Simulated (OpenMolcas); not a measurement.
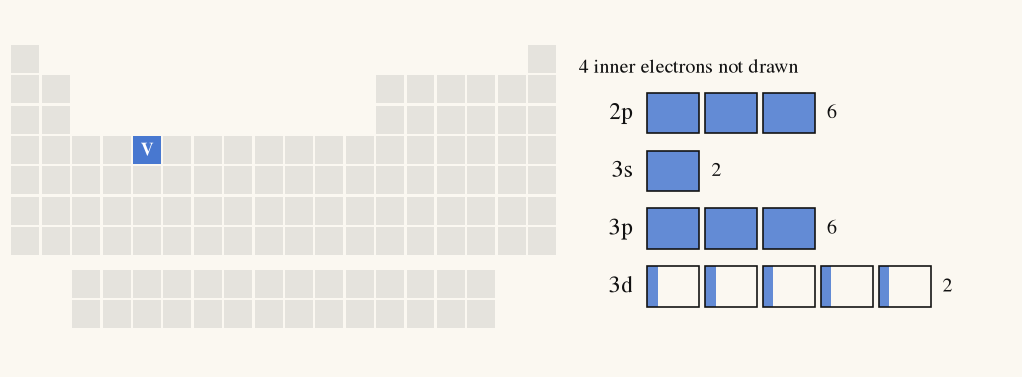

Figure 1. Left, the place of vanadium in the periodic table; right, the outer shells of the leading configuration of the lowest level: a box for each of the 2l + 1 orbitals, shaded by the share of the shell that is filled, with the electron count at the right.

# Multiconfigurational calculation for V³⁺

- system: V³⁺, among 2 point charges of −1 e at 1.94 Å, linear (D∞h), whose field is part of the energies.
- method: state-averaged CASSCF, active space 2 electrons in the shell 3d, basis ANO-RCC-VDZP, DKH2 scalar Hamiltonian, spin-orbit coupling by RASSI with atomic mean-field integrals (OpenMolcas)

### Summary

| quantity | value |
| --- | --- |
| outcome | converged |
| energy of the lowest spin-free term | −948.02862 hartree |
| energy of the lowest spin-orbit level | −948.03015 hartree |
| largest spread among components of a term | 0.0 cm⁻¹ |
| hardware | 1 thread of Arm Neoverse V1, 24 GiB of memory available, shared host |
| wall time | 4.9 s |

### Notes

Without dynamic correlation the splittings between terms come out too large, often by 20 to 50 %. To bear in mind: point charges lack covalency, field too small at true ligand charges.

### Input
```
&GATEWAY
Coord
1

V 0.0 0.0 0.0
Basis=ANO-RCC-VDZP
Group=XYZ
NoMove
AngMom=0.0 0.0 0.0
AMFI
XField
1 Angstrom 0
0.000000 0.000000 1.940000 -1.000000
&SEWARD
&RASSCF
FileOrb=start.orb
Symmetry=1
Spin=3
nActEl=2 0 0
Inactive=3 6
Ras2=5 0
CIRoot=10 10 1
SDav=10
CIMx=300
Iter=120 100
PrWF=0.3
OrbListing=Nothing
MaxOrb=0
>>> COPY $Project.JobIph JOB001
&RASSCF
FileOrb=start.orb
Symmetry=1
Spin=1
nActEl=2 0 0
Inactive=3 6
Ras2=5 0
CIRoot=15 15 1
SDav=15
CIMx=300
Iter=120 100
PrWF=0.3
OrbListing=Nothing
MaxOrb=0
>>> COPY $Project.JobIph JOB002
&RASSI
NrOfJobIphs=2 10 15
1 2 3 4 5 6 7 8 9 10
1 2 3 4 5 6 7 8 9 10 11 12 13 14 15
IphNames
JOB001
JOB002
EJob
SpinOrbit
DIPRint=1.0
SOCoupling=1000.0
Subsets=2
Property=9
'ANGMOM' 1 'ANGMOM' 2 'ANGMOM' 3 'MLTPL  1' 1 'MLTPL  1' 2 'MLTPL  1' 3
'AMFI' 1 'AMFI' 2 'AMFI' 3
SOProperty=3
'ANGMOM' 1 'ANGMOM' 2 'ANGMOM' 3
```

The file start.orb holds starting orbitals from an earlier step. A driver script formed the levels outside the program, from RASSI's spin-orbit matrix and the active-space energies, averaged over the components of each term or state.

Launched with:
```bash
OMP_NUM_THREADS=1 MOLCAS_MEM=1689 MOLCAS_PROJECT=a pymolcas a.inp > a.log  # once for each step of the input, in one work folder
```

### Log (extracts)
```
--- SEWARD ---
Basis set label: V.ANO-RCC...5S4P2D1F.

      Electronic valence basis set:
      ------------------
      Associated Effective Charge  23.000000 au
      Associated Actual Charge     23.000000 au
      Nuclear Model: Point charge

      Shell  nPrim  nBasis  Cartesian Spherical Contaminant
         s      21       5        X
         p      15       4        X
         d      10       2                 X
         f       6       1                 X
                  Relativistic Douglas-Kroll-Hess integrals:
                    - DKH order of Hamiltonian: 2
                    - DKH order of Properties : 0
                  Atomic mean-field integrals
--- RASSCF ---
Wave function specifications:
      -----------------------------

      Number of closed shell electrons          18
      Number of electrons in active shells       2
      Max number of holes in RAS1 space          0
      Max nr of electrons in RAS3 space          0
      Number of inactive orbitals                9
      Number of active orbitals                  5
      Number of secondary orbitals              20
      Spin quantum number                      1.0
      State symmetry                             1
Orbital specifications:
      -----------------------

      Symmetry species                           1   2
                                                ag  au
      Frozen orbitals                            0   0
      Inactive orbitals                          3   6
      Active orbitals                            5   0
      RAS1 orbitals                              0   0
      RAS2 orbitals                              5   0
      RAS3 orbitals                              0   0
      Secondary orbitals                         7  13
      Deleted orbitals                           0   0
      Number of basis functions                 15  19
      Number of CSFs                            10
      Number of root(s) required                10
      Iter CI   SX   CI       RASSCF       Energy    max ROT     max BLB   max BLB  Level Ln srch  Step   QN
          iter iter root      energy       change     param      element    value   shift minimum  type update
 Nr of preliminary CI iterations:   1
        1   1    7    0  -947.82047080    0.00E+00   2.53E-01*   6  12 2 -3.51E-01*  0.11   0.00    SX    NO
        2   1    6    0  -947.98883254   -1.68E-01*  3.41E-02    4  10 2  1.26E-01*  0.29   0.00    SX    NO
        3   1    6    0  -947.99558611   -6.75E-03* -1.31E-02    6  12 2 -1.45E-02*  0.25   0.00    SX    NO
        4   1    5    0  -947.99590007   -3.14E-04*  2.44E-03    4  10 2  6.10E-03*  0.26   0.00    SX    NO
        5   1    5    0  -947.99591961   -1.95E-05* -6.08E-04    6  12 2 -1.20E-03*  0.26   0.81    QN   YES
        6   1    4    0  -947.99592091   -1.31E-06* -3.11E-05    4  10 2  6.54E-05   0.26   1.01    QN   YES
        7   1    3    0  -947.99592092   -4.32E-09  -8.29E-06    4  10 2  1.57E-05   0.26   1.14    QN   YES
      Convergence after  7 iterations
        8   1    3    0  -947.99592092   -1.69E-10  -8.29E-06    6  12 2 -1.76E-06   0.26   1.14    QN   YES
      Natural orbitals and occupation numbers for root  1
      sym 1:   0.000000   0.500000   0.500000   0.500000   0.500000
      Natural orbitals and occupation numbers for root  2
      sym 1:   0.000000   0.500000   0.500000   0.500000   0.500000
      Natural orbitals and occupation numbers for root  3
      sym 1:   0.000000   0.487139   0.487139   0.512861   0.512861
::    RASSCF root number  1 Total energy:   -948.02861806
::    RASSCF root number  2 Total energy:   -948.02861806
::    RASSCF root number  3 Total energy:   -948.02137491
::    RASSCF root number  4 Total energy:   -948.01765427
::    RASSCF root number  5 Total energy:   -948.01765427
::    RASSCF root number  6 Total energy:   -948.01402981
::    RASSCF root number  7 Total energy:   -948.01402981
::    RASSCF root number  8 Total energy:   -947.96205170
::    RASSCF root number  9 Total energy:   -947.92758915
::    RASSCF root number 10 Total energy:   -947.92758915
--- RASSCF ---
Wave function specifications:
      -----------------------------

      Number of closed shell electrons          18
      Number of electrons in active shells       2
      Max number of holes in RAS1 space          0
      Max nr of electrons in RAS3 space          0
      Number of inactive orbitals                9
      Number of active orbitals                  5
      Number of secondary orbitals              20
      Spin quantum number                      0.0
      State symmetry                             1
Orbital specifications:
      -----------------------

      Symmetry species                           1   2
                                                ag  au
      Frozen orbitals                            0   0
      Inactive orbitals                          3   6
      Active orbitals                            5   0
      RAS1 orbitals                              0   0
      RAS2 orbitals                              5   0
      RAS3 orbitals                              0   0
      Secondary orbitals                         7  13
      Deleted orbitals                           0   0
      Number of basis functions                 15  19
      Number of CSFs                            15
      Number of root(s) required                15
      Iter CI   SX   CI       RASSCF       Energy    max ROT     max BLB   max BLB  Level Ln srch  Step   QN
          iter iter root      energy       change     param      element    value   shift minimum  type update
 Nr of preliminary CI iterations:   1
        1   1    6    0  -947.92365119    0.00E+00   1.51E-02    5  12 1 -6.37E-03*  0.25   0.00    SX    NO
        2   1    5    0  -947.92425015   -5.99E-04* -1.11E-03    6  12 2 -7.73E-03*  0.24   0.00    SX    NO
        3   1    5    0  -947.92427712   -2.70E-05*  7.19E-04    1  11 2 -6.97E-04*  0.24   0.00    SX    NO
        4   1    5    0  -947.92427857   -1.45E-06*  1.00E-04    6  12 2 -4.02E-04*  0.24   0.00    SX    NO
        5   1    4    0  -947.92427865   -8.39E-08*  3.23E-05    4  10 2  6.07E-05   0.24   0.83    QN   YES
        6   1    3    0  -947.92427866   -5.41E-09   3.74E-06    6   9 2  4.69E-06   0.24   1.05    QN   YES
      Convergence after  6 iterations
        7   1    3    0  -947.92427866   -4.58E-11   3.74E-06    6  12 2 -8.28E-07   0.24   1.05    QN   YES
      Natural orbitals and occupation numbers for root  1
      sym 1:   0.162307   0.175899   0.742948   0.175899   0.742948
      Natural orbitals and occupation numbers for root  2
      sym 1:  -0.000000   0.514666   0.485334   0.485334   0.514666
      Natural orbitals and occupation numbers for root  3
      sym 1:   0.000000   0.485334   0.485334   0.514666   0.514666
::    RASSCF root number  1 Total energy:   -947.96980852
::    RASSCF root number  2 Total energy:   -947.96411427
::    RASSCF root number  3 Total energy:   -947.96411427
::    RASSCF root number  4 Total energy:   -947.95649153
::    RASSCF root number  5 Total energy:   -947.95649153
::    RASSCF root number  6 Total energy:   -947.95011734
::    RASSCF root number  7 Total energy:   -947.95011734
::    RASSCF root number  8 Total energy:   -947.93296831
::    RASSCF root number  9 Total energy:   -947.93296831
::    RASSCF root number 10 Total energy:   -947.91249452
::    RASSCF root number 11 Total energy:   -947.91249452
::    RASSCF root number 12 Total energy:   -947.89679737
::    RASSCF root number 13 Total energy:   -947.89679737
::    RASSCF root number 14 Total energy:   -947.89178200
::    RASSCF root number 15 Total energy:   -947.77662269
--- RASSI ---
SPIN-FREE ENERGIES:
  (Shifted by EMIN (a.u.) =       -948.0286180554)

 SF State       Relative EMIN(au)   Rel lowest level(eV)    D:o, cm**(-1)      L_eff

     1             0.0000000000        0.0000000000              0.0000         3.0
     2             0.0000000000        0.0000000000              0.0000         3.0
     3             0.0072431412        0.1970959125           1589.6857         2.8
     4             0.0109637823        0.2983397140           2406.2721         2.9
     5             0.0109637823        0.2983397140           2406.2721         2.9
     6             0.0145882486        0.3969664678           3201.7505         3.0
     7             0.0145882486        0.3969664678           3201.7505         3.0
    11             0.0588095382        1.6002890578          12907.2017         2.1
    12             0.0645037847        1.7552373996          14156.9444         2.1
    13             0.0645037847        1.7552373996          14156.9444         2.1
     8             0.0665663522        1.8113627207          14609.6256         1.3
    14             0.0721265286        1.9626628294          15829.9433         4.0
    15             0.0721265286        1.9626628294          15829.9433         4.0
    16             0.0785007129        2.1361132182          17228.9150         2.0
    17             0.0785007129        2.1361132182          17228.9150         2.0
    18             0.0956497489        2.6027622625          20992.6934         4.0
    19             0.0956497489        2.6027622625          20992.6934         4.0
     9             0.1010289043        2.7491365361          22173.2815         1.1
    10             0.1010289043        2.7491365361          22173.2815         1.1
    20             0.1161235387        3.1598824632          25486.1708         4.0
    21             0.1161235387        3.1598824632          25486.1708         4.0
    22             0.1318206813        3.5870234729          28931.2954         3.9
    23             0.1318206813        3.5870234729          28931.2954         3.9
    24             0.1368360550        3.7234987453          30032.0427         3.9
    25             0.2519953627        6.8571431477          55306.5893         0.2
     Dipole printing threshold changed to   1.00000000E+00
Eigenvalues of complex Hamiltonian:
   -----------------------------------
  (Shifted by EMIN (a.u.) =       -948.0286180554)

 SO State       Relative EMIN(au)   Rel lowest level(eV)    D:o, cm**(-1)     J-value

     1            -0.0015288664        0.0000000000              0.0000         1.5
     2            -0.0015288664        0.0000000000              0.0000         1.5
     3            -0.0000494959        0.0402557210            324.6843         1.7
     4            -0.0000494959        0.0402557210            324.6843         1.7
     5             0.0014476601        0.0809954113            653.2720         1.6
     6             0.0014476601        0.0809954113            653.2720         1.6
     7             0.0065193839        0.2190040475           1766.3868         2.4
     8             0.0068999667        0.2293602323           1849.9150         2.6
     9             0.0068999667        0.2293602323           1849.9150         2.6
    10             0.0104871656        0.3269728868           2637.2142         2.9
    11             0.0108533479        0.3369372154           2717.5819         2.9
    12             0.0108533479        0.3369372154           2717.5819         2.9
    13             0.0111063172        0.3438208622           2773.1023         2.5
    14             0.0111063172        0.3438208622           2773.1023         2.5
    15             0.0111463235        0.3449094885           2781.8826         3.6
    16             0.0140208827        0.4231302287           3412.7755         3.1
    17             0.0140208827        0.4231302287           3412.7755         3.1
    18             0.0149519997        0.4484672136           3617.1320         3.1
    19             0.0149519997        0.4484672136           3617.1320         3.1
    20             0.0155927019        0.4659016074           3757.7499         2.6
    21             0.0155927019        0.4659016074           3757.7499         2.6
    22             0.0587600751        1.6405456741          13231.8932         2.1
    23             0.0640957027        1.7857354956          14402.9281         1.9
    24             0.0640957027        1.7857354956          14402.9281         1.9
    25             0.0666324548        1.8547640389          14959.6808         1.8
    26             0.0669949923        1.8646291867          15039.2486         1.6
    27             0.0669949923        1.8646291867          15039.2486         1.6
    28             0.0721397576        2.0046253827          16168.3941         1.6
    29             0.0721397576        2.0046253827          16168.3941         1.6
    30             0.0784420811        2.1761203405          17551.5942         1.1
    31             0.0784420811        2.1761203405          17551.5942         1.1
    32             0.0956612061        2.6446766023          21330.7553         2.9
    33             0.0956612061        2.6446766023          21330.7553         2.9
    34             0.1005391064        2.7774110322          22401.3307         1.1
    35             0.1005401331        2.7774389692          22401.5560         1.2
    36             0.1010498017        2.7913077580          22513.4154         1.4
    37             0.1010498017        2.7913077580          22513.4154         1.4
    38             0.1015990377        2.8062532300          22633.9587         1.1
    39             0.1015990377        2.8062532300          22633.9587         1.1
    40             0.1161401428        3.2019368581          25825.3624         3.5
    41             0.1161401428        3.2019368581          25825.3624         3.5
Weights of the five most important spin-orbit-free states for each spin-orbit state.

 SO State  Total energy (au)           Spin-free states, spin, and weights
 -------------------------------------------------------------------------------------------------------
    1        -0.001529       1 1.0  0.4984    2 1.0  0.4984    6 1.0  0.0029   17 0.0  0.0002   16 0.0  0.0001
    2        -0.001529       2 1.0  0.4984    1 1.0  0.4984    7 1.0  0.0029   16 0.0  0.0002   17 0.0  0.0001
    3        -0.000049       2 1.0  0.8737    1 1.0  0.1233    6 1.0  0.0015    7 1.0  0.0015   18 0.0  0.0000
    4        -0.000049       1 1.0  0.8737    2 1.0  0.1233    6 1.0  0.0015    7 1.0  0.0015   19 0.0  0.0000
    5         0.001448       1 1.0  0.4999    2 1.0  0.4999   15 0.0  0.0001   14 0.0  0.0001   16 0.0  0.0000
    6         0.001448       1 1.0  0.4999    2 1.0  0.4999   14 0.0  0.0001   15 0.0  0.0001   16 0.0  0.0000
    7         0.006519       3 1.0  0.8519    4 1.0  0.0735    5 1.0  0.0735   11 0.0  0.0010    8 1.0  0.0000
    8         0.006900       3 1.0  0.9167    4 1.0  0.0411    5 1.0  0.0399    7 1.0  0.0011    6 1.0  0.0011
    9         0.006900       3 1.0  0.9167    5 1.0  0.0411    4 1.0  0.0399    7 1.0  0.0011    6 1.0  0.0011
   10         0.010487       5 1.0  0.5000    4 1.0  0.5000   10 1.0  0.0000    9 1.0  0.0000    7 1.0  0.0000
   11         0.010853       5 1.0  0.7923    3 1.0  0.0797    7 1.0  0.0636    6 1.0  0.0636   12 0.0  0.0006
   12         0.010853       4 1.0  0.7923    3 1.0  0.0797    7 1.0  0.0636    6 1.0  0.0636   13 0.0  0.0006
```

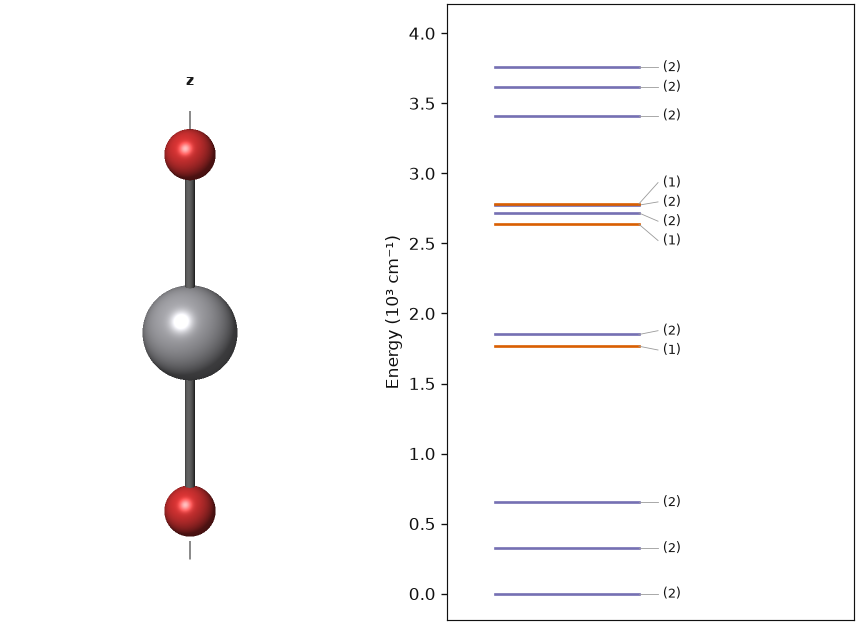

Figure 2. V³⁺ (3d²) among 2 point charges of −1 e at 1.94 Å, arranged as: linear (D∞h), with its levels. Labels give the representation in O, Td, D4 or D3 as the site allows (double group for half-integer spin) where it could be assigned and, in brackets, the degeneracy; spin-free states, where drawn, share the zero of the spin-orbit levels. The ground level is doubly degenerate, 100 % from states of spin multiplicity 3. Its principal g values are 0.00, 0.00 and 2.00, easy-axis. The next level lies at 325 cm⁻¹.
